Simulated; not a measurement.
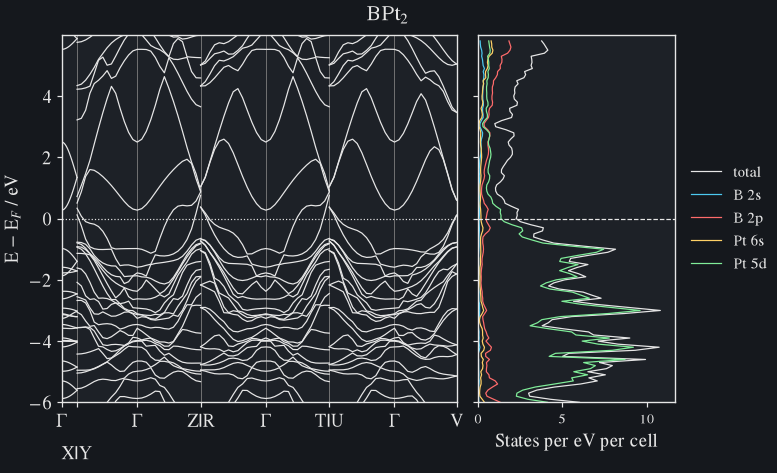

Band structure and density of states. Energies are counted from the Fermi level. The partial curves are projected on Löwdin-orthogonalised atomic shells.

This input was run:

```
crystal:
  lattice:
    - [2.8467665013, 0.0010405678, -0.0082412324]
    - [1.4229583024, 2.6429857569, -0.0116133406]
    - [0.0333539321, 0.0291660441, 10.3701699993]
  atoms:
    - { symbol: B, position: [0.4946423645, 0.0110408948, 0.2499987602] }
    - { symbol: B, position: [0.5053576355, 0.9889591052, 0.7500012398] }
    - { symbol: Pt, position: [0.1856434278, 0.6288820665, 0.6165720227] }
    - { symbol: Pt, position: [0.8143565722, 0.3711179335, 0.3834279773] }
    - { symbol: Pt, position: [0.8147647183, 0.3710972048, 0.1165703445] }
    - { symbol: Pt, position: [0.1852352817, 0.6289027952, 0.8834296555] }
basis:
  ecutwfc: 420
kpoints:
  mp_grid: { grid: [14, 14, 4] }
  band_path:
    path:
      - [[0.0, 0.0, 0.0], [0.0, 0.0, 0.5]]
      - [[0.0, -0.5, 0.0], [0.0, 0.0, 0.0], [0.5, 0.5, 0.0]]
      - [[0.5, 0.0, 0.5], [0.0, 0.0, 0.0], [0.5, 0.0, 0.0]]
      - [[0.5, 0.5, 0.5], [0.0, 0.0, 0.0], [0.0, -0.5, 0.5]]
    npoints: 14
hamiltonian:
  xc: pbesol
scf:
  occupations: { method: gaussian, width: 0.1 }
  n_extra_bands: 15
output:
  forces: true
  stress: true
  eigenvalues: true
  populations: true
  dos: { projected: true, de: 0.02, nscf_kmesh: { grid: [17, 17, 5] } }
  bader: true
  write_density: true
  write_potential: true
  elf: true
  volumetric_format: npy
```

Launched with:
```bash
dft run input.yaml --threads 1 --pin off --max-ram 2560MiB --backend cpu --events-out ev --progress --plain --runs-dir out
```

### Is there a gap at the Fermi level?

A metal: 2 bands cross the Fermi level along this path.

### On which lines of the path do bands cross the Fermi level?

Bands cross the Fermi level on Y–Γ, Γ–Z, R–Γ, Γ–T, U–Γ and Γ–V, and not on Γ–X.

### Which levels at Γ lie nearest to the Fermi level?

At Γ the nearest levels lie 0.98 eV below and 0.28 eV above the Fermi level.

The cell is at −8 GPa in this functional. Spin-orbit coupling is left out, which matters for Pt.

Run time: the PBEsol single point behind this (6 atoms in its input) took 2.3 min of wall time on one thread of Intel Xeon 6975P-C (Granite Rapids), with a peak memory of 1.9 GiB. The host was shared, so the time is rough. The program was a development build.
